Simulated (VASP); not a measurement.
# NaF (Villiaumite): NMR shieldings

Wanted: the shieldings and field gradients at the nuclei of NaF (Villiaumite). The cell is of the rock-salt type, one of the forms listed for this formula. The start is a cell from a database of measured crystal structures.

Main program and level: VASP 6.6.1; PBE; plane waves and PAW (Na_pv, F), in the first sound run; inputs show where later runs differ.

### 1. Set-up

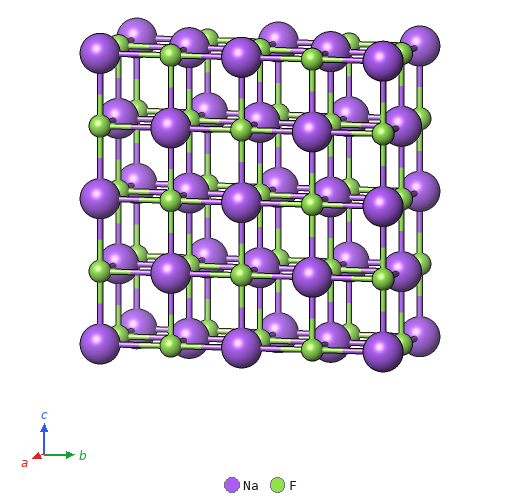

Start, viewed slightly off an axis; sodium purple, fluorine green. 1×2×2 cells are drawn. This picture shows the conventional cell, with its axes. Some periodic images of atoms are drawn too.

Coordinates:

```cif
data_structure
_symmetry_space_group_name_H-M 'Fm-3m'
_symmetry_Int_Tables_number 225
_cell_length_a 4.6400
_cell_length_b 4.6400
_cell_length_c 4.6400
_cell_angle_alpha 90.000
_cell_angle_beta 90.000
_cell_angle_gamma 90.000
_cell_volume 99.90
loop_
_atom_site_label
_atom_site_type_symbol
_atom_site_symmetry_multiplicity
_atom_site_Wyckoff_symbol
_atom_site_fract_x
_atom_site_fract_y
_atom_site_fract_z
_atom_site_occupancy
Na1 Na 4 a 0.00000 0.00000 0.00000 1
F1 F 4 b 0.50000 0.00000 0.00000 1
```

### 2. Ground state

Linear response needs an insulator, so the gap is checked first.

File INCAR:

```
SYSTEM = NaF
PREC = Accurate
ENCUT = 520
EDIFF = 1E-07
NELM = 100
ISMEAR = 0
SIGMA = 0.01
LREAL = .FALSE.
ALGO = Normal
GGA = PE
NBANDS = 13
LORBIT = 11
LWAVE = .FALSE.
LCHARG = .FALSE.
KPAR = 2
```

File POSCAR:

```
NaF
1.0
    0.0000000000      2.3200000000      2.3200000000
    2.3200000000      0.0000000000      2.3200000000
    2.3200000000      2.3200000000      0.0000000000
Na F
1 1
Direct
    0.0000000000      0.0000000000      0.0000000000
    0.5000000000      0.5000000000      0.5000000000
```

File KPOINTS:

```
Automatic mesh
0
Gamma
7 7 7
0 0 0
```

The projector-augmented-wave data sets are Na_pv and F (PBE family, release 64).

Run with:

```bash
> mpirun -np 2 vasp_std
```

The program printed:

```text
[banner, memory and clock lines left out]
running    2 mpi-ranks, on    1 nodes
 distrk:  each k-point on    1 cores,    2 groups
 distr:  one band on    1 cores,    1 groups

 POSCAR found type information on POSCAR NaF
 POSCAR found :  2 types and       2 ions
 LDA part: xc-table for (Slater+PW92), standard interpolation
 POSCAR, INCAR and KPOINTS ok, starting setup
 FFT: planning ... GRIDC
 FFT: planning ... GRID_SOFT
 FFT: planning ... GRID
 WAVECAR not read
 entering main loop
       N       E                     dE             d eps       ncg     rms          rms(c)
DAV:   1     0.113868635920E+03    0.11387E+03   -0.79738E+03   520   0.132E+03
DAV:   2    -0.347325067374E+01   -0.11734E+03   -0.10821E+03   568   0.346E+02
DAV:   3    -0.940904427643E+01   -0.59358E+01   -0.59229E+01   620   0.763E+01
DAV:   4    -0.945845880439E+01   -0.49415E-01   -0.49411E-01   570   0.740E+00
DAV:   5    -0.945897925897E+01   -0.52045E-03   -0.52045E-03   645   0.789E-01    0.542E+00
DAV:   6    -0.857094436207E+01    0.88803E+00   -0.32752E+00   595   0.159E+01    0.183E+00
DAV:   7    -0.856075433356E+01    0.10190E-01   -0.28128E-02   560   0.215E+00    0.105E+00
DAV:   8    -0.856216172111E+01   -0.14074E-02   -0.28840E-02   525   0.364E+00    0.140E-01
DAV:   9    -0.856286806257E+01   -0.70634E-03   -0.40265E-03   600   0.608E-01    0.114E-01
DAV:  10    -0.856277801380E+01    0.90049E-04   -0.68350E-04   535   0.316E-01    0.134E-02
DAV:  11    -0.856277643870E+01    0.15751E-05   -0.22578E-05   615   0.748E-02    0.287E-03
DAV:  12    -0.856277675840E+01   -0.31971E-06   -0.13970E-06   545   0.156E-02    0.205E-03
DAV:  13    -0.856277658187E+01    0.17654E-06   -0.32246E-07   545   0.522E-03    0.594E-04
DAV:  14    -0.856277653585E+01    0.46019E-07   -0.25779E-08   325   0.247E-03
   1 F= -.85627765E+01 E0= -.85627765E+01  d E =-.264745E-18
```

Run time: 3.2 s. Hardware: 2 MPI ranks of Intel Xeon 6975P-C (Granite Rapids), shared host; peak memory 0.24 GiB; 4.7 s of CPU time.

Lines that name or quote the potential files are left out of all logs, and their timing lines are given in words.

From OUTCAR (step 2):

```text
ion  position               nearest neighbor table
   1  0.000  0.000  0.000-   2 2.32   2 2.32   2 2.32   2 2.32   2 2.32   2 2.32
   2  0.500  0.500  0.500-   1 2.32   1 2.32   1 2.32   1 2.32   1 2.32   1 2.32

  LATTYP: Found a face centered cubic cell.
 ALAT       =     4.6400000000

 Subroutine GETGRP returns: Found 48 space group operations
 (whereof 48 operations were pure point group operations)

The static configuration has the point symmetry O_h .

 Found     20 irreducible k-points:

   k-points           NKPTS =     20   k-points in BZ     NKDIM =     20   number of bands    NBANDS=     13

   dimension x,y,z NGX =    24 NGY =   24 NGZ =   24
   dimension x,y,z NGXF=    48 NGYF=   48 NGZF=   48

   ENCUT  =  520.0 eV  38.22 Ry    6.18 a.u.   6.10  6.10  6.10*2*pi/ulx,y,z

   NELECT =      14.0000    total number of electrons

 k-points in reciprocal lattice and weights: Automatic mesh
   0.00000000  0.00000000  0.00000000       0.003
   0.14285714  0.00000000  0.00000000       0.023
   0.28571429  0.00000000  0.00000000       0.023
   0.42857143  0.00000000  0.00000000       0.023
   0.14285714  0.14285714  0.00000000       0.017
   0.28571429  0.14285714  0.00000000       0.070
   0.42857143  0.14285714  0.00000000       0.070
  -0.42857143  0.14285714  0.00000000       0.070
  -0.28571429  0.14285714  0.00000000       0.070
[...]
-0.42857143  0.42857143  0.14285714       0.070
  -0.28571429  0.42857143  0.14285714       0.070

 average (electrostatic) potential at core
       1 -46.9119       2 -77.4413

 E-fermi :  -2.0436

 k-point     1 :       0.0000    0.0000    0.0000
  band No.  band energies     occupation
    ...
      3     -21.0593      2.00000
      4     -21.0593      2.00000
      5      -2.1010      2.00000
      6      -2.1010      2.00000
      7      -2.1010      2.00000
      8       4.1776      0.00000
      9      16.8475      0.00000
     10      16.8475      0.00000
     11      16.8476      0.00000
     12      19.7029      0.00000
    ...

 k-point     2 :       0.1429    0.0000    0.0000
  band No.  band energies     occupation
    ...
      3     -21.0616      2.00000
      4     -20.7906      2.00000
      5      -2.4727      2.00000
      6      -2.1495      2.00000
      7      -2.1494      2.00000
      8       4.8760      0.00000
      9      14.7965      0.00000
     10      17.1503      0.00000
     11      17.1504      0.00000
     12      21.1749      0.00000
    ...

 k-point     3 :       0.2857    0.0000    0.0000
  band No.  band energies     occupation
    ...
      3     -21.0667      2.00000
      4     -20.4891      2.00000
      5      -3.1580      2.00000
      6      -2.2566      2.00000
      7      -2.2566      2.00000
      8       6.4827      0.00000
      9      12.5063      0.00000
     10      17.7345      0.00000
     11      17.7345      0.00000
     12      20.5526      0.00000
    ...

  Total        0.2818902      0.2818902      0.2818902      0.0000000      0.0000000      0.0000000
  in kB       18.0840854     18.0840854     18.0840854      0.0000000      0.0000000      0.0000000
  external PRESSURE =      18.0840854 kB  Pullay stress =       0.0000000 kB

  energy-cutoff  :      520.00
  volume of cell :       24.97
      direct lattice vectors                 reciprocal lattice vectors
     0.000000000  2.320000000  2.320000000    -0.215517241  0.215517241  0.215517241
     2.320000000  0.000000000  2.320000000     0.215517241 -0.215517241  0.215517241
     2.320000000  2.320000000  0.000000000     0.215517241  0.215517241 -0.215517241

 POSITION                                       TOTAL-FORCE (eV/Angst)
 -----------------------------------------------------------------------------------
      0.00000      0.00000      0.00000         0.000000     -0.000000      0.000000
      2.32000      2.32000      2.32000         0.000000      0.000000      0.000000
 -----------------------------------------------------------------------------------
    total drift:                                0.000000     -0.000000      0.000000

  FREE ENERGIE OF THE ION-ELECTRON SYSTEM (eV)
  ---------------------------------------------------
  free  energy   TOTEN  =        -8.5627765358 eV

  energy  without entropy=       -8.5627765358  energy(sigma->0) =       -8.56277654

 total charge
# of ion       s       p       d       tot
------------------------------------------
    1        0.050   5.994   0.000   6.044
    2        1.729   4.381   0.000   6.110
--------------------------------------------------
tot          1.778  10.375   0.000  12.154

[... 3 further parts left out ...]
```

The gap is read on the k-mesh alone, so it is an upper bound where the band edges lie off the mesh.

Numbers from this step:

```
free energy (TOTEN)            : -8.563 eV
Fermi energy                   : -2.044 eV
pressure                       : 1.808 GPa
gap on the k-mesh              : 6.279 eV
least direct gap on the k-mesh : 6.279 eV
```

The cell has a gap of 6.28 eV on this mesh.

(Continued in part 2 of 3.)

[Lines on the potential files, build, host, timing and source positions are cut from VASP's logs without a mark.]

[Logs are printed without paths, hosts, clocks, repeated set-up lines and the standing remarks that a program may print on its own settings, such as how far it seeks lower states.]

[Hosts, paths, dates, database ids (printed as entryN), source tags and the programs' standing remarks are cut or masked in the printed files.]
